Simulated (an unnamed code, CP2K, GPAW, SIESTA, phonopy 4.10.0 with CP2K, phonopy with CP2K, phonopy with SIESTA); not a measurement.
# GaN (P6_3mc): zone-centre modes from displaced atoms

Wanted: relaxed cell and Γ modes of GaN (P6_3mc), from more than one program.

Program: the unnamed code. Level of theory: DFT PBE, scalar-relativistic, plane waves, PAW (first level). Results are calculated unless marked as measured.

The experiments to compare with:

“Vacancy defect in bulk and at (10overline10) surface of GaN: A combined first-principles theoretical and experimental analysis” (2017, arxiv:1710.05670) quotes from earlier work for GaN, wurtzite (bulk w-GaN, literature): lattice constant a (a, Expt. column of Table I) 3.189 Å; lattice constant c (c, Expt. column of Table I) 5.186 Å.

For GaN, wurtzite (literature experimental value, sample not described, 2 K), “On the origin of Blue Luminescence in Mg doped GaN” (2017, arxiv:1708.04036) quotes earlier work: band gap (band gap at 2 K) 3.51 eV [Literature value quoted for comparison without method or sample details; may be an …].

This is a report of a sequence of runs, with most program output left out.

The database entry behind the starting cell differs from later determinations by our own check (about 0.3 % short, ideal inner coordinate), so it need not match the best structure at ambient conditions.

## 1. Set-up

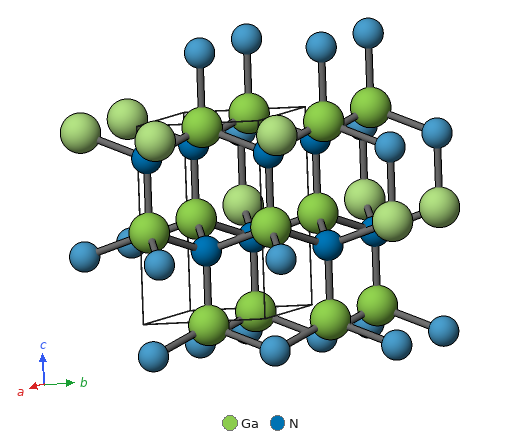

The cell as given, slightly off an axis (gallium green, nitrogen blue). 2×2×1 cells are drawn. Some periodic images of atoms are drawn too.

As a file:

```cif
data_structure
_symmetry_space_group_name_H-M 'P 1'
_symmetry_Int_Tables_number 1
_cell_length_a 3.1800
_cell_length_b 3.1800
_cell_length_c 5.1660
_cell_angle_alpha 90.000
_cell_angle_beta 90.000
_cell_angle_gamma 120.000
_cell_volume 45.24
loop_
_atom_site_label
_atom_site_type_symbol
_atom_site_fract_x
_atom_site_fract_y
_atom_site_fract_z
_atom_site_occupancy
Ga1 Ga 0.33333 0.66667 0.00000 1
Ga2 Ga 0.66667 0.33333 0.50000 1
N3 N 0.33333 0.66667 0.37500 1
N4 N 0.66667 0.33333 0.87500 1
```

## 2. A probe with smearing

A cheap run with smearing and empty bands tells whether the crystal has a gap, which sets the smearing width and the k meshes later on.

Input file input.yaml:

```yaml
crystal:
  lattice:
    - [3.18, 0.0, 0.0]
    - [-1.59, 2.75396078, 0.0]
    - [0.0, 0.0, 5.166]
  atoms:
    - { symbol: Ga, position: [0.33333333, 0.66666667, 0.0] }
    - { symbol: Ga, position: [0.66666667, 0.33333333, 0.5] }
    - { symbol: "N", position: [0.33333333, 0.66666667, 0.375] }
    - { symbol: "N", position: [0.66666667, 0.33333333, 0.875] }
kpoints:
  mp_grid: { grid: [6, 6, 4] }
hamiltonian:
  xc: pbe
scf:
  occupations: { method: gaussian, width: 0.1 }
output:
  forces: true
  stress: true
  eigenvalues: true
```

Command:

```bash
> dft run input.yaml --threads 4 --pin off --max-ram 9216MiB --backend cpu --events-out ev --progress --plain --runs-dir out
```

It took 6.7 s on 4 threads of Intel Xeon Platinum 8488C (Sapphire Rapids), shared host; peak memory 0.47 GiB.

Worked out from the results:

```
pressure          : 7.278 GPa
gap on the k-mesh : 1.963 eV
volume per atom   : 11.31 Å³
```

A gap of 2.0 eV opens on this mesh, so the crystal is taken as an insulator; the start stands at 7.3 GPa.

## 3. Relaxing the cell and atoms

Harmonic phonons need atoms free of forces, and the cell at zero pressure is wanted, so the reference level first brings cell and atoms to rest.

input.yaml, the sections that differ from step 2:

```yaml
kpoints:
  mp_grid: { grid: [9, 9, 6] }
scf:
  occupations: { method: gaussian, width: 0.02 }
output:
  forces: true
  stress: true
  eigenvalues: true
  write_density: true
  write_potential: true
  elf: true
  volumetric_format: npy
relax:
  adjacent_minimum: "off"
  f_tol: 0.005
  max_steps: 80
  cell: { stress_tol: 0.05 }
# crystal, hamiltonian: as in step 2
```

The job ended after 7.7 s (4 threads; peak memory 0.57 GiB; 28 s of CPU time).

Step by step:

| step | energy less that of the first step (eV) | largest force component (eV/Å) | pressure (GPa) | volume (Å³) |
| --- | --- | --- | --- | --- |
| 1 | 0.0000 | 0.1371 | 7.30 | 45.24 |
| 2 | -0.0297 | 0.0980 | 2.82 | 46.27 |
| 3 | -0.0344 | 0.0458 | 0.13 | 46.95 |
| 4 | -0.0345 | 0.0069 | 0.02 | 46.98 |
| 5 | -0.0345 | 0.0001 | 0.00 | 46.98 |
| 6* | -0.0410 | 0.0003 | 0.19 | 46.98 |
| 7 | -0.0409 | 0.0001 | 0.00 | 47.03 |
| 8* | -0.0411 | 0.0000 | 0.00 | 47.03 |

Relaxation steps marked * repeat the geometry before them on a plane-wave basis chosen anew for their cell, so energy and pressure can jump there.

The run keeps the 12 symmetry operations that it works with, so distortions that break them were not tested.

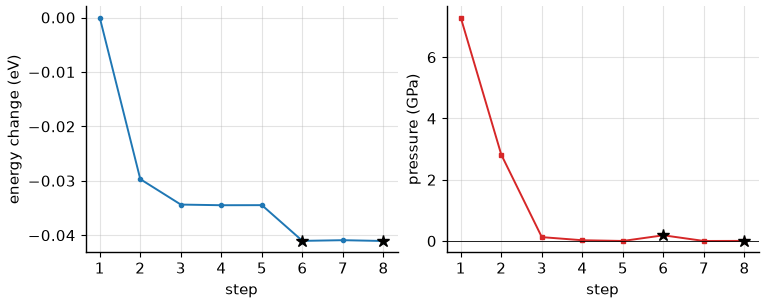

Energy and pressure along the relaxation. Stars mark steps on a basis chosen anew.

```csv
"conventional cell, symmetrised",before,after,change
a (Å),3.180,3.218,+1.2 %
b (Å),3.180,3.218,+1.2 %
c (Å),5.166,5.243,+1.5 %
volume (Å³/atom),11.31,11.76,+4.0 %
```

Final coordinates:

```cif
data_structure
_symmetry_space_group_name_H-M 'P 1'
_symmetry_Int_Tables_number 1
_cell_length_a 3.2184
_cell_length_b 3.2184
_cell_length_c 5.2430
_cell_angle_alpha 90.000
_cell_angle_beta 90.000
_cell_angle_gamma 120.000
_cell_volume 47.03
loop_
_atom_site_label
_atom_site_type_symbol
_atom_site_fract_x
_atom_site_fract_y
_atom_site_fract_z
_atom_site_occupancy
Ga1 Ga 0.33333 0.66667 0.99913 1
Ga2 Ga 0.66667 0.33333 0.49913 1
N3 N 0.33333 0.66667 0.37587 1
N4 N 0.66667 0.33333 0.87587 1
```

Worked out from the results:

```yaml
pressure: 0.003201 GPa
gap_on_the_k_mesh: 1.711 eV
volume_per_atom: 11.76 Å³
```

## 4. Tight relaxation

Linear response wants forces and stress near zero, so the relaxation is tightened. Mesh or smearing change with it, which can move the cell a little.

Input file input.yaml:

```yaml
crystal:
  lattice:
    - [3.2184103149, 0.0, 0.0]
    - [-1.6092051574, 2.7872250925, 0.0]
    - [0.0, 0.0, 5.2429748539]
  atoms:
    - { symbol: Ga, position: [0.3333333333, 0.6666666667, -0.0008688499] }
    - { symbol: Ga, position: [0.6666666667, 0.3333333333, 0.4991311501] }
    - { symbol: "N", position: [0.3333333333, 0.6666666667, 0.3758688499] }
    - { symbol: "N", position: [0.6666666667, 0.3333333333, 0.8758688499] }
kpoints:
  mp_grid: { grid: [9, 9, 6] }
hamiltonian:
  xc: pbe
scf:
  occupations: { method: fixed }
output:
  forces: true
  stress: true
  eigenvalues: true
relax:
  adjacent_minimum: "off"
  f_tol: 0.001
  max_steps: 60
  cell: { stress_tol: 0.01 }
```

It took 2 s on 4 threads; peak memory 0.55 GiB.

Little changed from the start: no atom moved by 0.005 Å and no cell edge by 0.1 %.

Worked out from the results:

```yaml
pressure: 0.001366 GPa
gap_on_the_k_mesh: 1.710 eV
```

The pressure is down to 0.001 GPa, small enough for phonons.

## 5. Reference phonons by linear response

Linear response needs no supercell and no finite shift, so it serves as the reference. The response to a field is asked too, for the Born charges and infrared strengths.

Input file input.yaml:

```yaml
crystal:
  lattice:
    - [3.218372839, 0.0, 0.0]
    - [-1.6091864195, 2.7871926375, 0.0]
    - [0.0, 0.0, 5.2431525377]
  atoms:
    - { symbol: Ga, position: [0.3333333333, 0.6666666667, -0.0008644883] }
    - { symbol: Ga, position: [0.6666666667, 0.3333333333, 0.4991355117] }
    - { symbol: "N", position: [0.3333333333, 0.6666666667, 0.3758644883] }
    - { symbol: "N", position: [0.6666666667, 0.3333333333, 0.8758644883] }
kpoints:
  mp_grid: { grid: [9, 9, 6] }
hamiltonian:
  xc: pbe
scf:
  occupations: { method: fixed }
output:
  eigenvalues: true
phonons:
  method: dfpt
  dielectric: true
  rigid_motions: translations
```

It took 38 s on 4 threads; peak memory 1.5 GiB; 2.3 min of CPU time.

Worked out from the results:

```yaml
sum_rule_residual_before_enforcement: 4.83e-5 eV/Å²
miss_of_the_charge_sum_rule: 0.002680 e
estimated_error_of_the_dielectric_tensor: 0.02461
estimated_error_of_the_born_charges: 0.01810 e
highest_optical_zone_centre_mode_no_lo_to_term: 656.2 cm⁻¹
lowest_optical_zone_centre_mode: 136.2 cm⁻¹
mean_high_frequency_dielectric_constant: 6.016
largest_born_charge_in_size_third_of_the_trace: 2.685 e
mean_static_dielectric_constant: 10.88
highest_mode_moved_by_the_lo_to_term: 695.9 cm⁻¹
```

No LO-TO term; unit eigenvectors of the mass-weighted matrix. The modes at Γ (shares of kinetic energy by element, %):

```
mode  frequency (cm⁻¹)  Ga %  N %
   1               0.0    83   17
   2               0.0    83   17
   3               0.0    83   17
   4             136.2    89   11
   5             136.2    89   11
   6             319.1   100    0
   7             501.1    17   83
   8             524.2    17   83
   9             524.2    17   83
  10             531.7    11   89
  11             531.7    11   89
  12             656.2     0  100
```

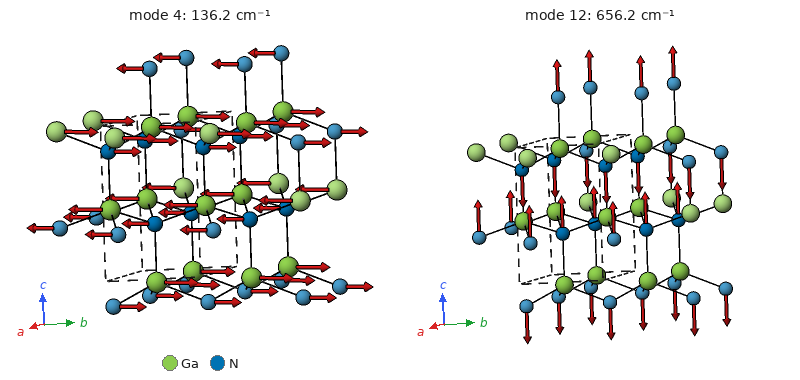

Displacement patterns of modes 4 and 12 at Γ; arrows are exaggerated. 2×2×1 cells are drawn. Some periodic images of atoms are drawn too.

Transverse modes. Lines of the infrared spectrum (strongest = 100):

```
position (cm⁻¹)  label  IR intensity ((D/Å)²/amu), degenerate modes summed, relative
            136     E2                                                           0.0
            319     B1                                                           0.0
            501     A1                                                            56
            524     E1                                                           100
            532     E2                                                           0.0
            656     B1                                                           0.0
```

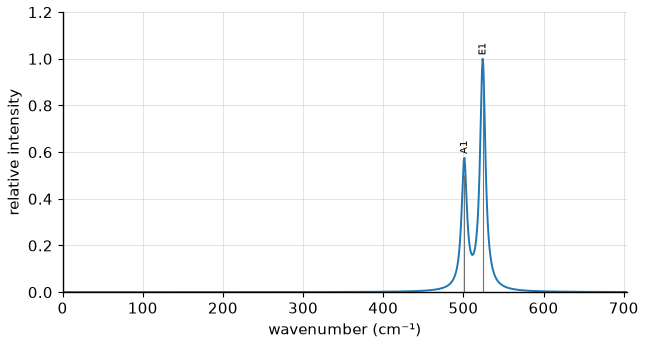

The infrared spectrum, broadened with Lorentzians of width 8 cm⁻¹; bars mark the lines.

The lowest optical mode at Γ lies at 136 cm⁻¹.

## 6. Atoms to rest in the given cell, GPAW PBE dzp

The cell is kept, and the atoms are brought to rest at this level, so that the force constants belong to its own geometry. Atomic orbitals (dzp) on a grid make a smaller and less complete basis than plane waves.

This step: DFT PBE, scalar-relativistic, numerical atomic orbitals (dzp), GPAW PAW setups (GPAW 26.7.0).

Input file relax.py:

```python
import os
import numpy as np
from ase.io import read, write
from gpaw import GPAW, FermiDirac
from ase.constraints import FixSymmetry
from ase.optimize import BFGS

def calculator(label):
    return GPAW(mode='lcao', basis='dzp', h=0.14, xc='PBE', kpts={'size': (9, 9, 6), 'gamma': True},
                occupations=FermiDirac(0.01), convergence={'density': 1e-7}, maxiter=200, txt=label + '.txt')

atoms = read('POSCAR')
atoms.set_constraint(FixSymmetry(atoms, symprec=1e-3))
atoms.calc = calculator('relax')
opt = BFGS(atoms, trajectory='relax.traj')
if not opt.run(fmax=0.002, steps=80):
    raise RuntimeError('relaxation not converged')
print('cell', atoms.cell.cellpar().round(4), 'volume per atom', round(atoms.get_volume() / len(atoms), 4))
```

Input file POSCAR:

```
Ga N 
 1.0000000000000000
     3.2183728390198172   -0.0000000000288673    0.0000000000000000
    -1.6091864194849090    2.7871926374554410   -0.0000000000000000
     0.0000000000000000    0.0000000000000000    5.2431525377207340
 Ga  N  
   2   2
Direct
  0.3333333333333333  0.6666666666666665 -0.0008644883178010
  0.6666666666666666  0.3333333333333334  0.4991355116821989
  0.3333333333333333  0.6666666666666665  0.3758644883178011
  0.6666666666666666  0.3333333333333334  0.8758644883178011
```

Command:

```bash
> mpirun -n 4 gpaw python relax.py
```

The run was cut off at its time limit.

The time allotted to this level ran out, so this level gives no phonons.

## 7. Atoms to rest in the given cell, CP2K PBE DZVP-MOLOPT-SR-GTH

The cell is kept, and the atoms are brought to rest at this level, so that the force constants belong to its own geometry. Gaussian orbitals (DZVP-MOLOPT-SR-GTH) carry the states and a plane-wave grid the density; both limit the forces.

This step: DFT PBE, Gaussian and plane waves, DZVP-MOLOPT-SR-GTH basis, GTH pseudopotentials (CP2K 2026.2).

Input file relax.py:

```python
import os
import numpy as np
from ase.io import read, write
from ase.units import Rydberg
from ase.calculators.cp2k import CP2K
from ase.constraints import FixSymmetry
from ase.optimize import BFGS

INP = '''&FORCE_EVAL
 &DFT
  &XC
   &XC_FUNCTIONAL PBE
   &END
  &END
  &MGRID
   REL_CUTOFF 60
  &END
  &QS
   EPS_DEFAULT 1E-12
  &END
  &KPOINTS
   SCHEME MONKHORST-PACK 9 9 6
   GAMMA_CENTERED T
  &END
  &SCF
   EPS_SCF 2E-8
   SCF_GUESS ATOMIC
   ADDED_MOS 8
   &DIAGONALIZATION
   &END
   &MIXING
    METHOD BROYDEN_MIXING
    ALPHA 0.2
    NBUFFER 10
   &END
   &SMEAR
    METHOD FERMI_DIRAC
    ELECTRONIC_TEMPERATURE 300
   &END
  &END
 &END
&END'''

def calculator(label):
    return CP2K(command='mpirun -n 4 cp2k.psmp -s', label=label, xc=None, basis_set='DZVP-MOLOPT-SR-GTH', basis_set_file='BASIS_MOLOPT',
                potential_file='GTH_POTENTIALS', pseudo_potential='GTH-PBE', cutoff=1200 * Rydberg, max_scf=200,
                stress_tensor=False, print_level='MEDIUM', inp=INP)

atoms = read('POSCAR')
atoms.set_constraint(FixSymmetry(atoms, symprec=1e-3))
atoms.calc = calculator('relax')
opt = BFGS(atoms, trajectory='relax.traj')
if not opt.run(fmax=0.002, steps=80):
    raise RuntimeError('relaxation not converged')
print('cell', atoms.cell.cellpar().round(4), 'volume per atom', round(atoms.get_volume() / len(atoms), 4))
```

POSCAR is that of step 6.

Command:

```bash
> python relax.py
```

No atom moved by 0.005 Å in the relaxation.

The free energy falls by 0.0 meV an atom, and the optimiser's largest gradient ends at 0.002 eV/Å.

## 8. Displaced cells, CP2K PBE DZVP-MOLOPT-SR-GTH

At the zone centre all cells move alike, so single atoms of the unit cell are moved, by 0.01 Å along the few directions that symmetry leaves unlike.

Input file forces.py:

```python
import os
import numpy as np
from ase.io import read, write
from ase.units import Rydberg
from ase.calculators.cp2k import CP2K
from glob import glob

INP = '''&FORCE_EVAL
 &DFT
  &XC
   &XC_FUNCTIONAL PBE
   &END
  &END
  &MGRID
   REL_CUTOFF 60
  &END
  &QS
   EPS_DEFAULT 1E-12
  &END
  &KPOINTS
   SCHEME MONKHORST-PACK 9 9 6
   GAMMA_CENTERED T
  &END
  &SCF
   EPS_SCF 2E-8
   SCF_GUESS ATOMIC
   ADDED_MOS 8
   &DIAGONALIZATION
   &END
   &MIXING
    METHOD BROYDEN_MIXING
    ALPHA 0.2
    NBUFFER 10
   &END
   &SMEAR
    METHOD FERMI_DIRAC
    ELECTRONIC_TEMPERATURE 300
   &END
  &END
 &END
&END'''

def calculator(label):
    return CP2K(command='mpirun -n 4 cp2k.psmp -s', label=label, xc=None, basis_set='DZVP-MOLOPT-SR-GTH', basis_set_file='BASIS_MOLOPT',
                potential_file='GTH_POTENTIALS', pseudo_potential='GTH-PBE', cutoff=1200 * Rydberg, max_scf=200,
                stress_tensor=False, print_level='MEDIUM', inp=INP)

forces = []
for name in sorted(glob('POSCAR-*')):
    atoms = read(name, format='vasp')
    atoms.calc = calculator(name.replace('POSCAR', 'disp'))
    forces.append(atoms.get_forces())
    print(name, 'energy', round(atoms.get_potential_energy(), 6), 'eV  largest force', round(float(abs(forces[-1]).max()), 5), 'eV/A', flush=True)
    atoms.calc.close()
np.save('forces.npy', np.array(forces))
```

Input file POSCAR:

```
Ga N 
 1.0000000000000000
     3.2183727978933327    0.0000000000000000    0.0000000000000000
    -1.6091863989466664    2.7871926018244269    0.0000000000000000
     0.0000000000000000    0.0000000000000000    5.2431524999999990
 Ga  N  
   2   2
Direct
  0.3333333333333333  0.6666666666666666 -0.0008241000000000
  0.6666666666666666  0.3333333333333333  0.4991759000000000
  0.3333333333333333  0.6666666666666666  0.3757898000000000
  0.6666666666666666  0.3333333333333333  0.8757898000000000
```

Input file displace.py:

```python
import phonopy
from phonopy.interface.calculator import read_crystal_structure, write_supercells_with_displacements

cell, info = read_crystal_structure('POSCAR', interface_mode='vasp')
ph = phonopy.Phonopy(cell, supercell_matrix=[1, 1, 1], primitive_matrix='P')
ph.generate_displacements(distance=0.01)
write_supercells_with_displacements('vasp', ph.supercell, ph.supercells_with_displacements)
ph.save('phonopy_disp.yaml')
print(len(ph.supercells_with_displacements), 'displaced supercells of', len(ph.supercell), 'atoms')
```

Command:

```bash
> python displace.py
> python forces.py
```

Worked out from the results:

```yaml
net_force_left_over_by_displaced_cell: 0.00152, 0.00697, 0.00574, 0.00417 eV/Å
```

The largest force components lie between 0.14 and 0.16 eV/Å.

## 9. From forces to phonons, CP2K PBE DZVP-MOLOPT-SR-GTH

Forces over shifts give the constants, symmetry fills in the rest, and the drift of the forces is removed so that the acoustic modes vanish at Γ.

Input file phonons.py:

```python
import numpy as np
import phonopy

ph = phonopy.load('phonopy_disp.yaml', produce_fc=False, is_nac=False)
f = np.load('forces.npy')
ph.forces = f - f.mean(axis=1, keepdims=True)
ph.produce_force_constants()
ph.symmetrize_force_constants()
ph.run_qpoints([[0, 0, 0]])
print('THz', np.round(ph.qpoints.frequencies[0], 3))
ph.set_irreps([0, 0, 0], degeneracy_tolerance=0.05)
ph.show_irreps()
```

Command:

```bash
> python phonons.py
```

Numbers from this step:

```yaml
highest_optical_zone_centre_mode_no_lo_to_term: 667.8 cm⁻¹
lowest_optical_zone_centre_mode: 131.7 cm⁻¹
```

No LO-TO term; unit eigenvectors of the mass-weighted matrix. The modes at Γ (shares of kinetic energy by element, %):

```csv
mode,frequency (cm⁻¹),Ga %,N %
1,0.0,83,17
2,0.0,83,17
3,0.0,83,17
4,131.7,89,11
5,131.7,89,11
6,322.3,100,0
7,511.6,17,83
8,534.0,17,83
9,534.0,17,83
10,543.7,11,89
11,543.7,11,89
12,667.8,0,100
```

The highest optical mode goes from 656 cm⁻¹ in the first level to 668 cm⁻¹ in the same cell.

## 10. The two compared: unnamed-code PBE and CP2K PBE DZVP-MOLOPT-SR-GTH 1200

Modes are matched by rank at each shared wavevector, so modes of unlike symmetry can be paired where their order differs.

Numbers from this step:

| Quantity | Value |
| --- | --- |
| root-mean-square difference | 9.27 cm⁻¹ |
| largest difference | 11.99 cm⁻¹ |

Mode numbers are those of the first run; the acoustic modes at Γ are left out. Frequencies side by side, by row:

```csv
q (reciprocal lattice),mode,unnamed-code PBE (cm⁻¹),CP2K PBE DZVP-MOLOPT-SR-GTH 1200 (cm⁻¹)
0 0 0,4,136.2,131.7
0 0 0,5,136.2,131.7
0 0 0,6,319.1,322.3
0 0 0,7,501.1,511.6
0 0 0,8,524.2,534
0 0 0,9,524.2,534
0 0 0,10,531.7,543.7
0 0 0,11,531.7,543.7
0 0 0,12,656.2,667.8
```

The largest difference on the solved modes is 12.0 cm⁻¹, 1.8 % of the first level's highest frequency, between 532 and 544 cm⁻¹ as paired by rank.

## 11. Atoms to rest in the given cell, SIESTA PBE DZP

The cell is kept, and the atoms are brought to rest at this level, so that the force constants belong to its own geometry. Strictly confined atomic orbitals (DZP) keep the basis small; forces then carry an error of the basis and a ripple from the real-space grid.

This step: DFT PBE, numerical atomic orbitals (DZP), PseudoDojo norm-conserving pseudopotentials converted to PSML (SIESTA 5.4.2).

Input file relax.py:

```python
import os
import numpy as np
from ase.io import read, write
from ase.units import Rydberg
from ase.calculators.siesta import Siesta
from ase.calculators.siesta.parameters import Species
from ase.constraints import FixSymmetry
from ase.optimize import BFGS

def calculator(label):
    return Siesta(label='siesta', directory=label, command='mpirun -n 4 siesta < PREFIX.fdf > PREFIX.out', xc='PBE', basis_set='DZP',
                  energy_shift=0.005 * Rydberg, mesh_cutoff=800 * Rydberg, spin='non-polarized', pseudo_path=os.path.abspath('pseudo'), symlink_pseudos=True,
                  species=[Species(symbol=e, basis_set='DZP', pseudopotential=e + '.psml') for e in ['Ga', 'N']],
                  fdf_arguments={'kgrid.MonkhorstPack': ['9 0 0 0.0', '0 9 0 0.0', '0 0 6 0.0'], 'SCF.DM.Tolerance': 1e-6, 'MaxSCFIterations': 200, 'SCF.MustConverge': True,
                                 'ElectronicTemperature': '0.01 eV', 'SCF.Mixer.Weight': 0.2, 'SCF.Mixer.History': 8, 'Diag.ParallelOverK': True,
                                 'Grid.CellSampling': ['0.5 0.5 0.0', '0.5 0.0 0.5', '0.0 0.5 0.5']})

atoms = read('POSCAR')
atoms.set_constraint(FixSymmetry(atoms, symprec=1e-3))
atoms.calc = calculator('relax')
opt = BFGS(atoms, trajectory='relax.traj')
if not opt.run(fmax=0.002, steps=80):
    raise RuntimeError('relaxation not converged')
print('cell', atoms.cell.cellpar().round(4), 'volume per atom', round(atoms.get_volume() / len(atoms), 4))
```

Input file POSCAR:

```
Ga N 
 1.0000000000000000
     3.2183728390198172   -0.0000000000288673    0.0000000000000000
    -1.6091864194849090    2.7871926374554410   -0.0000000000000000
     0.0000000000000000    0.0000000000000000    5.2431525377207340
 Ga  N  
   2   2
Direct
  0.3333333333333333  0.6666666666666665 -0.0008644883178010
  0.6666666666666666  0.3333333333333334  0.4991355116821989
  0.3333333333333333  0.6666666666666665  0.3758644883178011
  0.6666666666666666  0.3333333333333334  0.8758644883178011
```

Command:

```bash
> python relax.py
```

Hardly anything moved in the relaxation; the energy changed by under 0.2 meV an atom.

The free energy falls by 0.0 meV an atom, and the optimiser's largest gradient ends at 2.8e-4 eV/Å.

(Continued in part 2 of 2.)

[Host names and launcher messages were left out of these logs when they were recorded.]

[Logs are printed without paths, hosts, clocks, repeated set-up lines and the standing remarks that a program may print on its own settings, such as how far it seeks lower states.]

[Hosts, paths, dates, database ids (printed as entryN), source tags and the programs' standing remarks are cut or masked in the printed files.]
